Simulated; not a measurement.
## Single-point calculation of CH5AlS (charge +3)

System: CH5AlS, charge +3, multiplicity 2.
Method: UKS wPBEh/cc-pVTZ-DK.

Some settings of this run were made unusual or wrong on purpose. The geometry comes from this level: PBE0-D4/def2-TZVP. Figures and captions count atoms from 1; the log counts them from 0 in places.

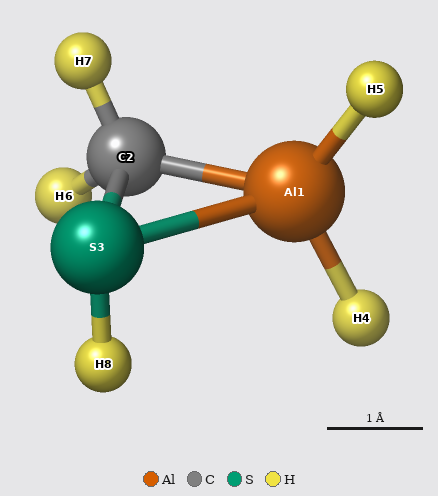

Figure 1. The structure as given in the input (ball-and-stick view, seen at a tilt; atoms are numbered from 1 in the order of the input). Sticks mark near contacts. Bond lengths as drawn: Al–C 1.85 Å, Al–H 1.59 Å, Al–S 2.42 Å, C–H 1.12 to 1.15 Å, C–S 1.83 Å and H–S 1.34 Å.

**Outcome**

```csv
quantity,value
outcome,converged
total energy,−18538.3564 eV
⟨S²⟩,1.474
SCF solution under orbital rotations,stable
largest force (length of the vector),7.234 eV/Å
hardware,"2 threads of AMD EPYC, 15 GiB of memory available, shared host"
wall time,7.5 s (CPU time 14 s)
peak memory,0.53 GiB
```

The input was spoiled on purpose: charge. The program still converged, but the numbers can't be taken as results for the intended system. ⟨S²⟩ is 1.47 against 0.75 for a pure state: the solution is spin-contaminated.

**The input**
```yaml
crystal:
  periodic: [false, false, false]
  atoms:
    - {symbol: Al, position_ang: [-0.667079, 0.460734, -0.765313]}
    - {symbol: C, position_ang: [0.542482, 0.416505, 0.638617]}
    - {symbol: S, position_ang: [0.945936, -1.214123, -0.078243]}
    - {symbol: H, position_ang: [-2.132958, -0.138795, -0.600668]}
    - {symbol: H, position_ang: [-0.253663, 1.183536, -2.124008]}
    - {symbol: H, position_ang: [0.361314, 0.300356, 1.765469]}
    - {symbol: H, position_ang: [1.478667, 1.023337, 0.647918]}
    - {symbol: H, position_ang: [-0.039778, -1.909271, 0.516114]}
basis:
  gaussian: {orbitals: cc-pVTZ-DK}
total_charge: 3
magnetization: {spin_polarized: true, initial_magnetization: 1}
hamiltonian: {xc: {name: wPBEh}}
output: {forces: true}
```

Run as:
```bash
dft run in.yaml --threads 2 --pin off --events-out ev --progress --plain --max-ram 4352MiB
```

**Log**
```
Functional definition: wPBEh
  name "wPBEh"
  cite "Heyd, Scuseria & Ernzerhof, J. Chem. Phys. 118, 8207 (2003) doi:10.1063/1.1564060"
  cite "Krukau, Vydrov, Izmaylov & Scuseria, J. Chem. Phys. 125, 224106 (2006) doi:10.1063/1.2404663"
  cite "Heyd & Scuseria, J. Chem. Phys. 120, 7274 (2004) doi:10.1063/1.1668634"
  cite "Ernzerhof & Perdew, J. Chem. Phys. 109, 3313 (1998) doi:10.1063/1.476928"
  cite "Perdew, Burke & Ernzerhof, Phys. Rev. Lett. 77, 3865 (1996) doi:10.1103/PhysRevLett.77.3865"
  parent pbe
  parameter a = 0.25
  parameter omega = 0.11/bohr
  exchange = wpbe_x - a*pbe_x_sr(omega) + a*exact_x_sr(omega)
  correlation = pbe_c
1047 factors; their error is unknown
104 factors; integrals over basis functions are off by at most 6.4e-7 eV
mean field evaluation 1: about -18493.9348 eV, gradient 8.2e1 eV
mean field evaluation 2: about -18254.0375 eV, gradient 1.5e2 eV
mean field evaluation 4: about -18511.4398 eV, gradient 5.0e1 eV
mean field evaluation 8: about -18538.0306 eV, gradient 1.9e0 eV
mean field evaluation 16: about -18538.2953 eV, gradient 8.2e-2 eV
mean field evaluation 32: about -18530.7964 eV, gradient 3.3e1 eV
mean field evaluation 64: about -18537.8051 eV, gradient 5.4e0 eV
mean field evaluation 96: about -18537.9049 eV, gradient 2.3e-1 eV
mean field -18538.35632152 eV, -681.2720290668 hartree, gradient 6.7e-5 eV, S^2 1.474330; 6 other end points of the search recorded, 0 dependent functions left out
the calculation of the forces begins
reference -18538.35636435 eV, -681.2720306407 hartree; 19, 18 occupied and 149, 150 virtual orbitals, 1047 factors
Total energy: -18538.35636435 eV, -681.2720306407 hartree
Relativity: scalar
Atom 0 at    -0.667079     0.460734    -0.765313 Å, force    -3.002209     2.239936    -2.149028 eV/Å
Atom 1 at     0.542482     0.416505     0.638617 Å, force     4.758372    -2.992540     4.553936 eV/Å
Atom 2 at     0.945936    -1.214123    -0.078243 Å, force     1.930157    -0.051904     0.793799 eV/Å
Atom 3 at    -2.132958    -0.138795    -0.600668 Å, force    -1.897900    -0.578892     0.088132 eV/Å
Atom 4 at    -0.253663     1.183536    -2.124008 Å, force     0.370334     1.047521    -1.836111 eV/Å
Atom 5 at     0.361314     0.300356     1.765469 Å, force    -1.306455     0.220061    -0.788646 eV/Å
Atom 6 at     1.478667     1.023337     0.647918 Å, force    -0.287883     0.968311    -1.264168 eV/Å
Atom 7 at    -0.039778    -1.909271     0.516114 Å, force    -0.564417    -0.852494     0.602085 eV/Å
Dipole moment:    -0.703176     0.458233    -0.166648 e Å
```
